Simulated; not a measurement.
# Charge state +1 of V_K in KZnF3 (Pm-3m), part 2 of 2

Wanted: the geometry of V_K at charge +1 in KZnF3 (Pm-3m), and the states that it brings. We take a cell of 40 host atoms with 1 K taken out.

Plane-wave PAW DFT, PBEsol; relaxation and single points of a defect supercell at fixed charge in a uniform background.

So far: Set-up; Relaxation, PBEsol.

### Step 2. Relaxation, PBEsol (continued)

Level of this step: plane-wave PAW DFT, PBEsol; relaxation of all atoms of a defect supercell at fixed charge in a uniform background.

The steps of the relaxation:

```
step  energy less that of the first step (eV)  largest force component (eV/Å)
   1                                   0.0000                          1.0617
   2                                  -0.3076                          0.7328
   3                                  -0.4663                          0.0151
   4                                  -0.4663                          0.0152
```

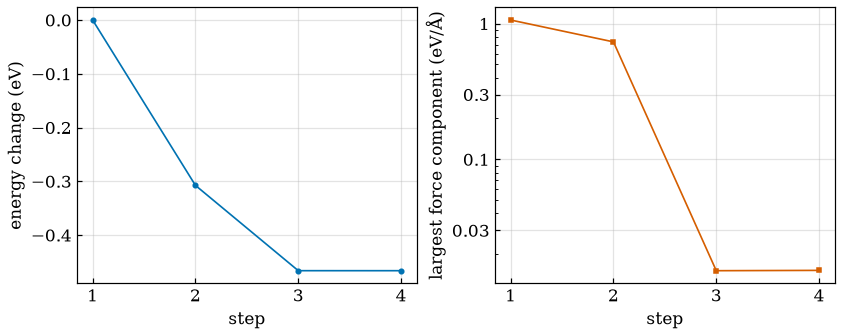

Energy and largest force along the relaxation.

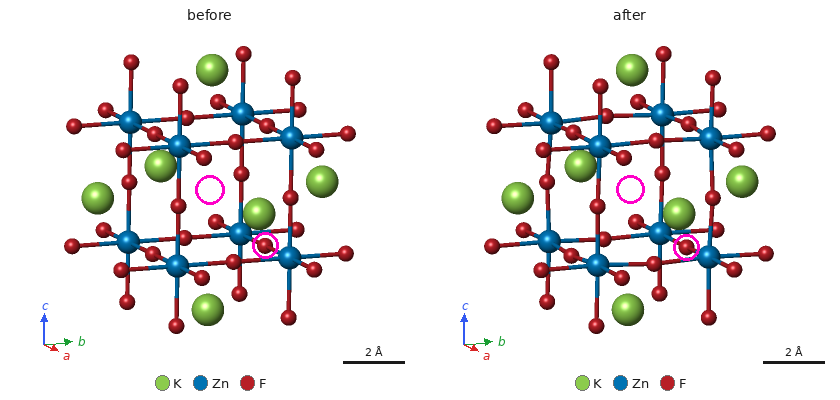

Before and after: the atoms that start within 5 Å of the centre. F33, which moves most, is ringed if it is among them. A ring with no atom in it marks the empty centre.

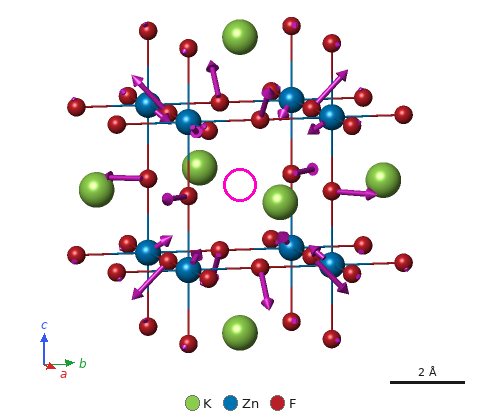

Displacements in the relaxation from the typed sites near the centre, exaggerated, the mean shift taken out; the longest in the cell stands for 0.08 Å. A ring marks the centre wherever it is empty.

The atoms that moved most (Å, from the sites as typed, ahead of the random displacement, the mean shift of all atoms taken out):

```
atom      dx      dy      dz  length
 F33   0.001   0.056  -0.057   0.080
 F28  -0.003  -0.055   0.058   0.080
 F34   0.056  -0.002  -0.057   0.080
 F14  -0.056   0.003  -0.056   0.079
 F20  -0.056   0.056   0.000   0.079
 F38   0.057  -0.001   0.055   0.079
 F10  -0.056  -0.056  -0.002   0.079
 F30   0.056  -0.055   0.002   0.079
```

Final coordinates:

```xyz
39
Lattice="8.1038 0.0000 0.0000 0.0000 8.1038 0.0000 0.0000 0.0000 8.1038" Properties=species:S:1:pos:R:3 pbc="T T T"
K    -0.0028   -0.0052   -0.0064
Zn    2.0446    2.0447    2.0430
F    -0.0041    2.0175    2.0185
F     2.0188   -0.0051    2.0153
F     2.0186    2.0209   -0.0007
K    -0.0011   -0.0055    4.0491
Zn    2.0440    2.0437    6.0526
F     0.0019    2.0146    6.0791
F     2.0210   -0.0057    6.0789
F     1.9675    1.9658    4.0453
K    -0.0032    4.0472   -0.0052
Zn    2.0441    6.0526    2.0430
F    -0.0046    6.0787    2.0191
F     1.9668    4.0500    1.9659
F     2.0165    6.0782   -0.0044
K    -0.0042    4.0477    4.0472
Zn    2.0447    6.0528    6.0527
F    -0.0042    6.0790    6.0756
F     1.9682    4.0490    6.1292
F     1.9669    6.1292    4.0479
K     4.0491   -0.0049   -0.0049
Zn    6.0535    2.0423    2.0429
F     4.0504    1.9658    1.9671
F     6.0785   -0.0032    2.0173
F     6.0803    2.0165   -0.0066
K     4.0477   -0.0050    4.0493
Zn    6.0535    2.0420    6.0528
F     4.0458    1.9667    6.1318
F     6.0776   -0.0041    6.0774
F     6.1307    1.9662    4.0500
K     4.0493    4.0480   -0.0043
Zn    6.0538    6.0521    2.0430
F     4.0498    6.1297    1.9642
F     6.1312    4.0456    1.9650
F     6.0817    6.0768   -0.0051
Zn    6.0536    6.0499    6.0517
F     4.0501    6.1280    6.1292
F     6.1321    4.0462    6.1281
F     6.1289    6.1276    4.0467
```

The largest force component ends at 0.0152 eV/Å, within the tolerance of 0.02 eV/Å. The energy fell by 0.47 eV, counted from the randomly displaced start.

The atoms nearest to the centre after the run:

```
atom  distance (Å)
 F39         2.936
 F37         2.937
 F38         2.939
 F19         2.942
 F20         2.943
 F30         2.945
 F28         2.945
 F33         2.945
 F34         2.946
 F10         2.949
 F23         2.949
 F14         2.949
```

### Step 3. Single point

Defect states can disperse in a cell of this size, so the energy is taken again at a 2×2×2 shifted mesh, on the relaxed structure. This run also reports how far each state near the gap is spread.

The sampling is now a 2×2×2 shifted mesh.

The input, qp1.point/input.yaml:

```yaml
crystal:
  checkpoint: "../qp1.relax_smeared.run"
  host: checkpoint
total_charge: 1
basis:
  ecutwfc: 420
  xc_grid: 2
hamiltonian:
  xc: pbesol
kpoints:
  mp_grid: { grid: [2, 2, 2], shift: [0.5, 0.5, 0.5] }
scf:
  occupations: { method: fermi_dirac, width: 0.01 }
  max_iter: 60
output:
  forces: true
  eigenvalues: true
  charged_corrections:
    epsilon: 2.43
    static_epsilon: 9.94
    defect_position: [0.5, 0.5, 0.5]
  eigenstates: { localisation: true }
  populations: true
  band_densities: [{ bands: [v1, v1] }, { bands: [c1, c1] }]
  write_density: true
  write_potential: true
  volumetric_format: npy
  elf: true
checkpoint:
  read: "../qp1.relax_smeared.run"
  write: "../qp1.point.run"
  compress: false
  write_wavefunctions: false
  write_every: 100000
```

The run is started by

```console
dft run input.yaml --threads 2 --pin off --max-ram 3768MiB --backend cpu --events-out ev --progress --plain --runs-dir out
```

Numbers of over 12 decimals in the logs are rounded to 6 here.

Log:

```text
[...]
crystal.checkpoint: the structure is that of <dir>, a `relax` run, at its step 4: its result, under pbesol at a charge of 1 e; 39 atoms read, 0 with a starting moment; crystal.structure_sha256 for this input is
[...]
Crystal: 39 atoms, lattice volume = 532.195 Å³
Basis set: ecut = 420 eV, 10395 PW (Γ), exchange–correlation on 120×120×120 points (8 copies of the dense FFT grid, shifted against one another)
Bands: 202, of which v1, the nominal top of the filled ones, is band 163 counted from 1 (162 counted from 0)
Symmetry: 1 space group operations
[...]
k-points: 4 of 8 (time reversal used)
[...]
Stability of the state it starts from, as read at its close in the unpolarized treatment: not read negative (Ritz values of 1 − χ₀K, real part plus size of imaginary part, from 1.0 to 1.1, by its mixing steps under no symmetry)
[...]
SCF iter  21: F=-56102.220928 eV  HF=-56102.220928 eV  |F-HF|=6.64e-8  |Δ(HF+E_count)|=   2.39e-9  Δρ=3.71e-6  dr2=7.00e-8  ethr=3.07e-11  ⟨swp⟩=8.0  Hψ=4693  notcnv=0
SCF 1 converged in 21 iterations: F = -56102.220928 eV  dr2 = 7.00e-8
[...]
WARN: The input density's exchange-correlation potential varies sharply where the density is thin. Do not read a vacuum level from v_tot or v_xc, or from such a field of the output density. [...]
SCF converged after 21 iterations
Free energy (F): -56102.220928 eV
[...]
Internal energy: -56102.183323 eV  (E = F + TS)
E sigma→0 (E₀):  -56102.202125 eV
Entropy (-TS):   -0.037605 eV (-0.964 meV/atom)
Fermi energy:    2.666629 eV
[...]
--- Forces (eV/Å), atoms counted from 1 ---
  atom   1  K     -0.00028322     0.00133875     0.00526928
  atom   2  Zn     0.02262678     0.01433509     0.02407695
  [... 7 atoms left out ...]
  atom  10  F     -0.02032826    -0.02141345     0.00841554
  [... 8 atoms left out ...]
  atom  19  F     -0.02438944    -0.00199412     0.02127544
  atom  20  F     -0.01900877     0.02258504    -0.00003590
  [... 7 atoms left out ...]
  atom  28  F      0.00748113    -0.02149358     0.01815791
  [... 1 atom left out ...]
  atom  30  F      0.02240735    -0.02245304    -0.00225493
  [... 2 atoms left out ...]
  atom  33  F     -0.00300121     0.01943273    -0.02069104
  atom  34  F      0.01925536     0.00901968    -0.02155382
  [... 2 atoms left out ...]
  atom  37  F     -0.00100296     0.02112536     0.02344088
  atom  38  F      0.02182135    -0.00496894     0.02314481
  atom  39  F      0.02235470     0.02330891     0.00332886
  max |Σ_I F_I| component: 3.98e-5 eV/Å
--- Charged-cell corrections in eV (Makov–Payne, q = +1.000 e, ε = 2.430 of the electrons, 9.940 with the ions) ---
[...]
E_corr1          = +1.037362  (monopole, q²α_M/2εL)
  F Makov-Payne    = n/a  (the rows are of the electrons' constant alone; dft place-levels tells what screens the charge)
[...]
--- Band table (eV) ---
[...]
[... further k-points left out ...]
--- Löwdin populations: 39 sites ---
  site symbol       q [e]
     0      K      8.1939
     1     Zn     10.3687
  [... 7 atoms left out ...]
     9      F      7.6763
  [... 8 atoms left out ...]
    18      F      7.6764
    19      F      7.6763
  [... 7 atoms left out ...]
    27      F      7.6764
  [... 1 atom left out ...]
    29      F      7.6762
  [... 2 atoms left out ...]
    32      F      7.6763
    33      F      7.6762
  [... 2 atoms left out ...]
    36      F      7.6764
    37      F      7.6765
    38      F      7.6763
  spilling = 0.004537 (of n_electrons = 326.000000)
--- Band densities, each state counted as filled ---
  window                                       electrons  max residual (eV)  cut levels
  bands: [v1, v1]                               2.000000             4.4e-9           4
  bands: [c1, c1]                               2.000000             4.4e-9           4
```

It took 90 s on 2 threads of Arm Neoverse V2, shared host; peak memory 1.4 GiB.

The column dr2 measures how far the density is from self-consistency, as an energy; F and HF (Harris–Foulkes) agree once it is small.

Under PBEsol at a 2×2×2 shifted mesh the largest force component on this structure is 0.03 eV/Å.

States next to the filling edge at the first k-point, on the run's own zero (eigenstates.tsv). The participation number counts the atoms that a state is spread over, of 39; bands count from 0.

```
spin  band  energy (eV)  occupation  participation  largest share on  share
both   158        1.930        2.00           25.2               F37   0.05
both   159        2.627        1.96           29.1               Zn2   0.05
both   160        2.628        1.96           29.1              Zn32   0.05
both   161        2.644        1.80           18.7               Zn7   0.06
both   162        2.664        1.14           20.8               Zn2   0.07
both   163        2.664        1.13           20.7               Zn2   0.07
both   164        7.916        0.00           29.3               Zn2   0.05
both   165        9.502        0.00           19.7              Zn27   0.10
both   166        9.504        0.00           20.0              Zn17   0.12
both   167        9.535        0.00           17.9               Zn2   0.14
both   168       10.624        0.00           19.2              Zn36   0.12
```

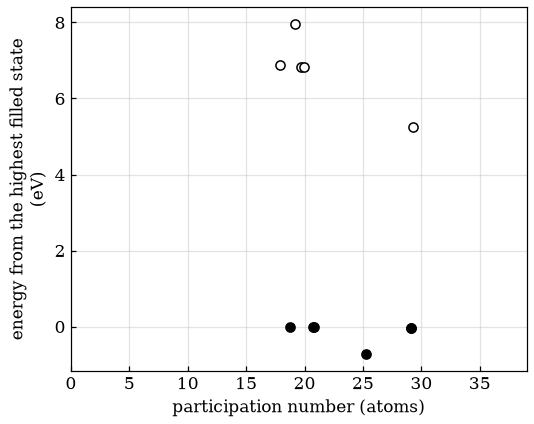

States next to the filling edge at the first k-point: energy against spread. Filled marks are occupied, open marks empty.

Valence electrons by atom (Löwdin), nearest atoms first, with the excess over far atoms of the same element, which can also hold differences between inequivalent host sites (the log counts sites from 0):

```
atom  distance from the centre (Å)  electrons  excess
 F39                          2.94      7.676   0.001
 F37                          2.94      7.676   0.001
 F38                          2.94      7.676   0.001
 F19                          2.94      7.676   0.001
 F20                          2.94      7.676   0.001
 F30                          2.94      7.676   0.001
 F28                          2.95      7.676   0.001
 F33                          2.95      7.676   0.001
```

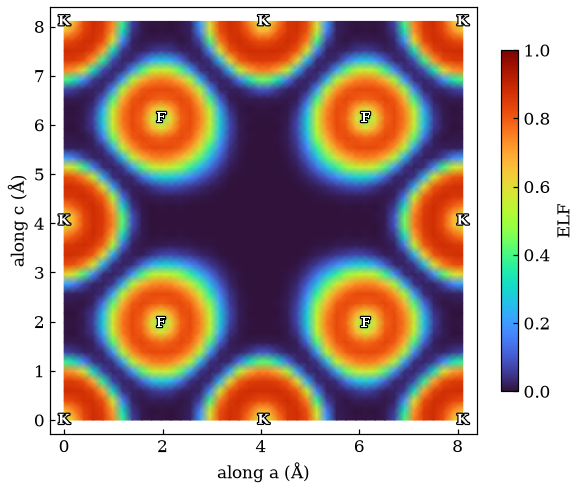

ELF in the ac plane at fractional y = 0.500, through the centre, with atoms of K and F within 0.45 Å of it. It is the smooth field of the valence electrons, not physical close to the nuclei.

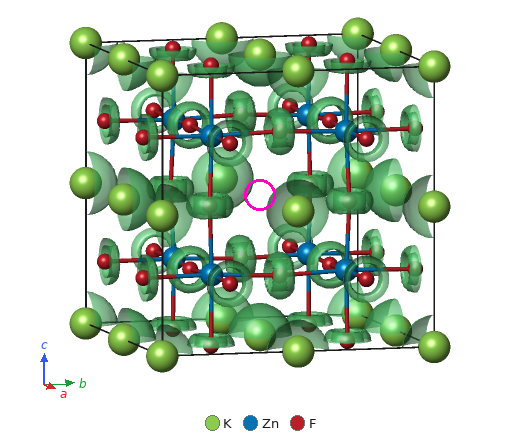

Surface of ELF = 0.81. A ring marks the centre wherever it is empty.

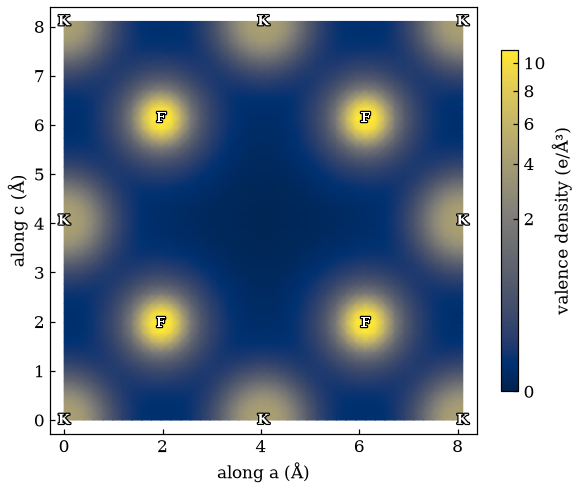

Valence density in the ac plane at fractional y = 0.500, through the centre, with atoms of K and F within 0.45 Å of it. It is the smooth field of the valence electrons, not physical close to the nuclei. The colour scale is stretched toward low values.

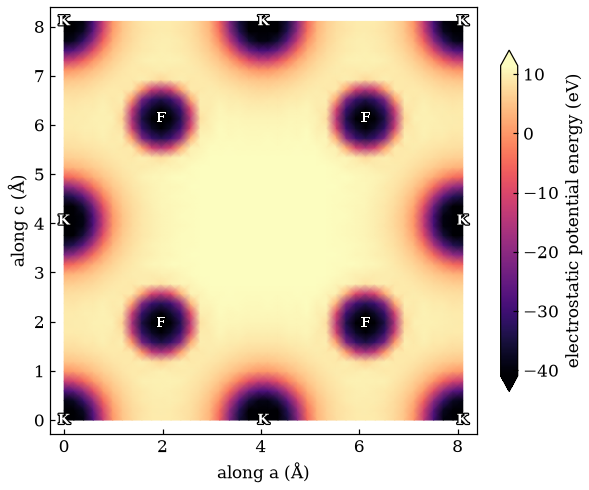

Electrostatic potential energy in the ac plane at fractional y = 0.500, through the centre, with atoms of K and F within 0.45 Å of it. With pseudopotentials it is smooth inside the atoms' cores, unlike the true potential.

From the caveats of place-levels on the PBEsol run of this state at a 2×2×2 shifted mesh, each cut to its opening words:

- charge +1: how wide its charge is, is not read beside other atoms or cores, and a band state would take no correction

### Step 4. What came out

| Item | Value |
| --- | --- |
| charge | +1 |
| total moment | none, the run has no spin polarisation |
| energy over the lowest state of this charge, uncorrected | 0.07 eV |
| energy gained in the first finished relaxation of this state as set up | 0.47 eV, from the randomly displaced start |
| largest displacement from the ideal sites | 0.08 Å |
| atoms nearest to the centre | F 2.94, F 2.94, F 2.94, F 2.94, F 2.94, F 2.94, F 2.95, F 2.95, F 2.95, F 2.95, F 2.95, F 2.95 Å |
| states at the filling edge | filled in part |

**Reading.** At charge +1 the cell relaxes by 0.47 eV from its start (a figure that depends in part on that start) in its first finished relaxation; after the last one (PBEsol) atoms stand up to 0.08 Å from the ideal sites. place-levels (PBEsol) holds charge +1 at 2 μB (lowest) and 0 μB (0.07 eV over the lowest), and puts (+1/0) at 0.00 eV (with band filling) above the valence top, with a gap of 3.71 eV. Another run of this charge, with another spin or start, lies 0.07 eV lower under PBEsol at a 2×2×2 shifted mesh, a margin that sampling or further relaxation can turn. The energy fell by 0.466 eV from the randomly displaced start; against the sites as typed, F33 ends farthest off, by 0.08 Å, once the mean shift is taken out. Under PBEsol at a 2×2×2 shifted mesh, some levels at the filling edge are filled in part, under a smearing of 0.01 eV. Fixed occupations did not converge here, and a width of 0.01 eV did. Keep in mind: the images are only 8.1 Å apart; PBEsol makes the gap too small and tends to spread out bound carriers.

[Logs are printed without paths, hosts, clocks, repeated set-up lines and the standing remarks that a program may print on its own settings, such as how far it seeks lower states.]

[Hosts, paths, dates, database ids (printed as entryN), source tags and the programs' standing remarks are cut or masked in the printed files.]

[A defect's name tells the site on which it was built; relaxed atoms can leave that site.]

[For some hosts the program warned that the k-mesh of the response run may be too coarse for force constants and the static dielectric constant; such warnings are not shown here.]
